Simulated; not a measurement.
**G0W0 on several functionals: SnO2 (Pnnm)**

One-shot GW is not self-consistent; how far does the start matter for SnO2 (Pnnm)?

Program: an electronic-structure code. Level of theory: G0W0 on several functionals, plane waves, PAW. Results are calculated unless marked as measured.

## (1) Starting point

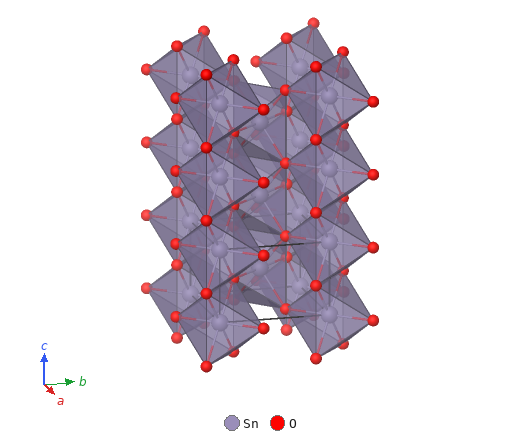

The cell as given, slightly off an axis (tin purple, oxygen red). 1×1×3 cells are drawn. Some periodic images of atoms are drawn too.

The cell and positions are those that the Materials Project relaxed with its own functionals (PBE, PBE+U or r2SCAN), kept fixed. This is not the form that SnO2 usually takes at ambient conditions. The default PAW set here is soft_2. Its files were made with PBE.

## (2) G0W0 on LDA

Now the one-shot GW correction: screening in the RPA, then the self-energy of the levels asked for.

This step: G0W0 on LDA, plane waves, PAW.

input.yaml

```yaml
crystal:
  lattice:
    - [4.788004, 0.0, 0.0]
    - [0.0, 4.866582, 0.0]
    - [0.0, 0.0, 3.240898]
  atoms:
    - { symbol: Sn, position: [0.5, 0.5, 0.5] }
    - { symbol: Sn, position: [0.0, 0.0, 0.0] }
    - { symbol: O, position: [0.291855, 0.321042, 0.0] }
    - { symbol: O, position: [0.791855, 0.178958, 0.5] }
    - { symbol: O, position: [0.208145, 0.821042, 0.5] }
    - { symbol: O, position: [0.708145, 0.678958, 0.0] }
kpoints:
  mp_grid: { grid: [4, 4, 4] }
hamiltonian:
  xc: lda
scf:
  occupations: { method: fixed }
gw:
  n_empty_bands: 485
  ecut_chi: 200.0
  qp_bands: [v2, c2]
  qp_kpoints: band_edges
  screening: { model: contour_deformation }
```

The run is started by

```console
> dft run input.yaml --threads 3 --pin off --max-ram 64512MiB --backend cuda --events-out ev --progress --plain --runs-dir out --devices 1 --max-vram 24GiB  # rebuilt from the run's record
```

Numbers of over 12 decimals in the logs are rounded to 6 here.

The log of the run:

```text
GPUs: using 1 of 1 available (devices: 1).
Engine: dft, x86_64-unknown-linux-gnu
Pseudopotentials: kind: paw
Pseudopotential: Sn, paw, valence charge 14, recommended cutoff 420 eV (normal), Sn.paw
Pseudopotential: O, paw, valence charge 6, recommended cutoff 420 eV (normal), O.paw
Functional definition: SPW92
  exchange = slater_x
  correlation = pw_c
device memory: the entry about to start is reckoned to put 1.0 GiB on a device that reports 55.9 GiB free (of which the cap on the GPU budget leaves the run 24.0 GiB)
GPU FFT provider: cuFFT
GPU libraries: cuBLAS 13.8.2, cuFFT 12.4.0, cuSOLVER 12.3.4
Crystal: 6 atoms, lattice volume = 75.517 Å³
Basis set: ecut = 420 eV, 1479 PW (Γ)
Bands: 32, of which v1, the nominal top of the filled ones, is band 26 counted from 1 (25 counted from 0)
Symmetry: 8 space group operations
Space group: Pnnm (ITA 58), of the structure as read, at distance tolerance 4.2e-5 Å
k-points: 27 of 64
Non-local potential: Sn, projectors of the file, l = 0: 2, l = 1: 2, l = 2: 2, l = 3: 2
Non-local potential: O, projectors of the file, l = 0: 2, l = 1: 2, l = 2: 1
PAW form: soft (Blöchl's): semilocal exchange-correlation on the pseudo side does not see the compensation charge
PAW frozen core: Sn, regenerated for the run's functional, and the local potential with it (the file was generated under x = pbe(κ = 0.804, μ = 0.219515), c = pbe(β = 0.066725))
PAW frozen core: O, regenerated for the run's functional, and the local potential with it (the file was generated under x = pbe(κ = 0.804, μ = 0.219515), c = pbe(β = 0.066725))
PAW one-centre angular grid: Sn, 590 points (default); XC on 64 Gauss nodes
PAW one-centre angular grid: O, 110 points (default); XC on 64 Gauss nodes
Initial density: superposition of atomic densities (neutral atoms: chi_scale 0, normalization atom), corrected by the library's trained network
Initial wavefunctions: pseudopotential atomic-orbital guess
GPU buffer pool allocated for 31104 grid points (all kernels)
GPU transforms: local potential and band sums: pruned to the plane-wave sphere, on 36×36×24
Functional: x = slater, c = lda
SCF iter   1: F=—  HF=-13980.244868 eV  |F-HF|=—  |Δ(HF+E_count)|=         —  Δρ=1.92e-2  dr2=2.38e-1  ethr=1.77e-3  ⟨swp⟩=4.0  Hψ=3384  notcnv=0  defer=108
preconditioner: auto → Resta (q_TF=auto, 2.564 Å⁻¹)  ε∞=3.7  [insulator: Δε(μ)=0.560 eV  Ē_g=18.879 eV  n_scr=18 (ndim 8)  ℏωp=30.8 eV  f_vac=0.031  ε∞_Penn≈3.7]
SCF iter   2: F=—  HF=-13980.178173 eV  |F-HF|=—  |Δ(HF+E_count)|=   6.67e-2  Δρ=4.94e-3  dr2=6.92e-3  ethr=4.57e-4  ⟨swp⟩=2.1  Hψ=1364  notcnv=0  defer=108
SCF iter   3: F=—  HF=-13980.175813 eV  |F-HF|=—  |Δ(HF+E_count)|=   2.36e-3  Δρ=2.15e-3  dr2=1.89e-3  ethr=1.33e-5  ⟨swp⟩=2.0  Hψ=1556  notcnv=0  defer=108
SCF iter   4: F=—  HF=-13980.175196 eV  |F-HF|=—  |Δ(HF+E_count)|=   6.17e-4  Δρ=3.72e-4  dr2=8.85e-5  ethr=3.63e-6  ⟨swp⟩=3.0  Hψ=1405  notcnv=0  defer=108
SCF iter   5: F=—  HF=-13980.175191 eV  |F-HF|=—  |Δ(HF+E_count)|=   4.99e-6  Δρ=8.26e-5  dr2=4.36e-6  ethr=1.70e-7  ⟨swp⟩=2.3  Hψ=1128  notcnv=0  defer=54
SCF iter   6: F=—  HF=-13980.175191 eV  |F-HF|=—  |Δ(HF+E_count)|=   7.45e-7  Δρ=1.48e-5  dr2=1.25e-7  ethr=8.38e-9  ⟨swp⟩=2.4  Hψ=1210  notcnv=0  defer=54
SCF iter   7: F=-13980.175191 eV  HF=-13980.175191 eV  |F-HF|=5.48e-10  |Δ(HF+E_count)|=   1.93e-8  Δρ=1.81e-6  dr2=3.10e-9  ethr=1.92e-10  ⟨swp⟩=8.7  Hψ=3255  notcnv=0
SCF 1 converged in 7 iterations: F = -13980.175191 eV  dr2 = 3.10e-9
  greatest PAW one-centre occupation: 0.997 electrons in one spin orbital (limit 2), on the Sn atom at site 0 (counted from 0), in its partial waves of l = 2
device memory: the entry about to start is reckoned to put 1.1 GiB (of the 1.2 GiB reckoned in all, the device holds 0.1 GiB already) on a device that reports 55.9 GiB free (of which the cap on the GPU budget leaves the run 23.9 GiB)
NSCF: frozen V_eff on 27 k-points, pencils in batches of 32, up to order 128
the band table was solved once the SCF had ended and its energy, with any forces and stress, was formed, with the checks that follow a solve (3441 applications of the Hamiltonian). They found nothing against the state; the energy, forces and stress were not computed again (output.eigenvalues in the input reference)
device memory: the entry about to start is reckoned to put 4.5 GiB on a device that reports 56.0 GiB free (of which the cap on the GPU budget leaves the run 24.0 GiB)
NSCF: frozen V_eff on 27 k-points
G₀W₀ screening: q 1/27
[... further progress lines ...]
SCF converged after 7 iterations
Free energy (F): -13980.175191 eV
Harris-Foulkes:  -13980.175191 eV  (|F-HF|=5.48e-10)
Internal energy: -13980.175191 eV  (E = F + TS)
E sigma→0 (E₀):  -13980.175191 eV
Fermi energy:    8.252414 eV
--- Per-component energies (eV) ---
  E_band       = -171.637533
  E_kinetic    = 1073.322509
  E_local      = -2962.249154  (includes V_loc(G=0)·N_el)
  E_nonlocal   = 149.804624
  E_hartree    = 1510.365263
  E_xc         = -1039.920166
  E_vxc        = -561.710437  (∫ρ·V_xc dr)
  E_paw        = -8600.282755  (= ΣΔE_a)
  E_vpaw       = -891.546046  (= ΣTr[D̂ρ^β])
  E_aug_tail   = 0.010081  (compensation charges beyond the density's cutoff)
  E_ewald      = -4112.463075
  E_core_change = 1.237482  (= ΣΔE_core)
  E_smearing   = -0.000000  (= −TS)
  E_closure    = -0.000000  (closes the sum)
  Σ components = -13980.175191   (vs F -13980.175191, Δ=0.00e0)
--- Band table (eV; the first three rows and the last of 27) ---
  k-point 0: bands = [... 22 lower, 7.1058, 7.6275, 7.6339, 8.2524, 8.9332, 13.7710, 14.1161, 14.2683, ... 2 higher]
  k-point 1: bands = [... 22 lower, 5.7858, 7.5247, 7.5957, 7.8702, 11.4621, 14.4500, 16.1250, 16.2345, ... 2 higher]
  k-point 2: bands = [... 22 lower, 6.7942, 6.7942, 7.2090, 7.2090, 13.7035, 13.7035, 17.4409, 17.4409, ... 2 higher]
  k-point 26: bands = [... 22 lower, 7.4135, 7.4135, 7.5980, 7.5980, 12.4878, 12.4878, 16.6860, 16.6860, ... 2 higher]
--- G₀W₀: contour deformation, 8 samples at zero and on the imaginary axis and 2 off it, 64 q-points, 485 empty bands' worth ---
  eigenvalues of the whole cell's RPA ε∞ on this k-mesh (on a slab, of 1 + 4πα/V) = 5.3892, 5.8572, 5.8858; static W/v taken at q = 0 is 0.177396
  bands read: the sum over 511 bands ends inside a degenerate multiplet in 18 slots, whose members it reads at an even weight; the widest, k=2: bands 511 to 512 (counted from 1) at 1/2 each
  gw.qp_kpoints: band_edges: 15 of 27 stored k-points solved, in 1 pass; an edge of the gap read off the rows below is read off those points alone
    valence top: of the k-points left out ik 19 came nearest to being solved in a further pass, in band 26 (counted from 1, as in the quasiparticle table): it holds the edge there only if its correction is more favourable than any solved in that band by at least 0.548 eV; those differ by 0.156 eV
    conduction bottom: of the k-points left out ik 21 came nearest to being solved in a further pass, in band 27 (counted from 1, as in the quasiparticle table): it holds the edge there only if its correction is more favourable than any solved in that band by at least 3.274 eV; those differ by 0.586 eV
    ik  band        ε_KS         Σx   Σc(E_QP)       V_xc       Z   E_QP_lin       E_QP  E_QP is
     0    25      7.6339   -26.1341     4.7112   -20.7757  0.7150     6.9588     6.9866  root
     0    26      8.2524   -26.0991     4.5284   -20.9129  0.7236     7.5690     7.5946  root
     0    27      8.9332   -15.7013    -2.8534   -19.1343  0.7869     9.5223     9.5129  root
     0    28     13.7710   -12.5204    -5.0631   -18.6304  0.7526    14.8433    14.8180  root
     1    25      7.5957   -26.3448     4.8569   -20.8066  0.7131     6.8805     6.9144  root
     1    26      7.8702   -26.3022     5.1817   -20.3499  0.7102     7.0789     7.0995  root
     1    27     11.4621   -16.1030    -3.7421   -20.7431  0.7709    12.3918    12.3601  root
     1    28     14.4500   -14.2261    -5.3451   -20.7616  0.7466    15.7060    15.6404  root
     2    25      7.2090   -26.0447     5.2992   -19.9545  0.7000     6.3904     6.4181  root
     2    26      7.2090   -26.0447     5.2992   -19.9545  0.7000     6.3904     6.4181  root
     2    27     13.7035   -14.9331    -4.9827   -21.0813  0.7542    14.9308    14.8689  root
     2    28     13.7035   -14.9331    -4.9827   -21.0813  0.7542    14.9308    14.8689  root
     3    25      7.6578   -26.2303     4.7541   -20.8190  0.7145     6.9712     7.0006  root
     3    26      7.9497   -26.2221     5.0290   -20.4701  0.7134     7.1864     7.2268  root
     3    27     10.2811   -16.2774    -3.0810   -20.0615  0.7774    10.9990    10.9843  root
     3    28     13.3625   -13.4777    -4.7696   -19.2637  0.7614    14.4141    14.3790  root
     4    25      7.5374   -26.2544     4.8860   -20.6645  0.7113     6.8095     6.8335  root
     4    26      7.8371   -26.4335     5.0211   -20.6693  0.7129     7.0756     7.0940  root
     4    27     11.9168   -15.6292    -4.0437   -20.6091  0.7679    12.8958    12.8532  root
     4    28     14.1792   -14.6682    -5.2041   -21.0416  0.7402    15.3969    15.3485  root
     6    25      7.6965   -26.2592     4.8552   -20.7180  0.7131     6.9774     7.0104  root
     6    26      7.6965   -26.2592     4.8552   -20.7180  0.7131     6.9774     7.0104  root
     6    27     12.1287   -15.2474    -4.0696   -20.2482  0.7687    13.0847    13.0600  root
     6    28     12.1287   -15.2474    -4.0696   -20.2482  0.7687    13.0847    13.0600  root
[...]
22    25      7.7013   -26.3898     5.1006   -20.5438  0.7103     6.9298     6.9559  root
    22    26      7.7013   -26.3898     5.1006   -20.5438  0.7103     6.9298     6.9559  root
    22    27     12.8873   -14.8401    -4.5918   -20.4824  0.7849    14.0145    13.9378  root
    22    28     12.8873   -14.8401    -4.5918   -20.4824  0.7849    14.0145    13.9378  root
    26    25      7.5980   -26.4211     5.3219   -20.3333  0.7076     6.7890     6.8322  root
    26    26      7.5980   -26.4211     5.3219   -20.3333  0.7076     6.7890     6.8322  root
    26    27     12.4878   -13.6078    -4.5222   -19.1500  0.7808    13.5555    13.5078  root
    26    28     12.4878   -13.6078    -4.5222   -19.1500  0.7808    13.5555    13.5078  root
```

Wall time 24 s (1 × NVIDIA H100 80GB HBM3 (shared by 3 runs) with 3 threads of AMD EPYC 7R13 (Zen 3), shared host); peak memory 2.6 GiB; 45 s of CPU time.

The column dr2 measures how far the density is from self-consistency, as an energy; F and HF (Harris–Foulkes) agree once it is small.

This step gave:

| Quantity | Value |
| --- | --- |
| bands summed | 511 |
| RPA ε∞ on this mesh (eigenvalues) | 5.389, 5.857, 5.886 |
| plane waves in the screening matrix | 495 |
| q-points in the mesh | 64 |
| G0W0 gap on the mesh | 1.918 eV |
| k of the valence top | 0, 0, 0 |
| k of the conduction bottom | 0, 0, 0 |
| starting gap on the mesh | 0.6808 eV |
| Z at the valence top | 0.7236 |
| Z at the conduction bottom | 0.7869 |
| least direct G0W0 gap on the computed points | 1.918 eV |

The gap on the mesh goes from 0.68 eV to 1.92 eV, a correction of +1.24 eV. Between the two edge states, bare exchange in place of the xc potential would open the gap by 8.62 eV, and correlation takes back 7.38 eV.

(Continued in part 2 of 2.)

[Paths, hosts, dates, memory and timing lines, banners, echoed tables and standing remarks are left out of the program output.]

[Logs are printed without paths, hosts, clocks, repeated set-up lines and the standing remarks that a program may print on its own settings, such as how far it seeks lower states.]

[Runs of the session that timed out or met a known fault of the program may be left out.]

[Cells called generated may have been cut or substituted from an entry of the Crystallography Open Database or the Materials Project.]

[Hosts, paths, dates, database ids (printed as entryN), source tags and the programs' standing remarks are cut or masked in the printed files.]
